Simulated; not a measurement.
# Mn₂B: which moments are parallel?

Mn₂B in the tetragonal space group I4/mcm. Collinear spins, LDA. Red arrows stand for moments up, blue ones for moments down; the arrows' direction in space is only a way to draw them. Other atoms are drawn small. Thin lines mark a cell that repeats in the calculation.

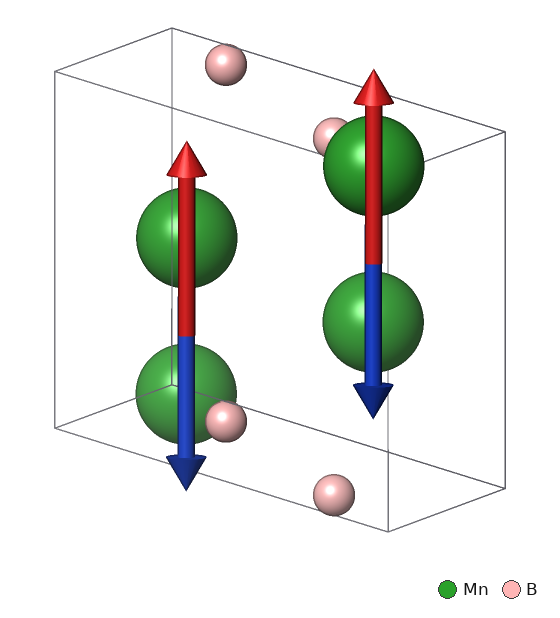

The Mn atoms carry 0.54 μB each, as the program attributes them to the atoms. Counted once each, as many moments point up as down, so the order is antiferromagnetic. Seen from any one Mn atom, the one Mn at 2.37 Å is antiparallel; both Mn at 2.46 Å are antiparallel; of the 4 Mn at 2.69 Å, 2 are parallel and 2 antiparallel. One run doesn't tell whether another order has a lower energy.

Run time: 3.8 min on 4 threads of Intel Xeon Platinum 8259CL at 2.50GHz (Skylake/Cascade Lake), shared host (SCF, LDA, spin-polarised, Mn2B, 6 atoms, k-mesh 14×14×14, cutoff 420 eV).
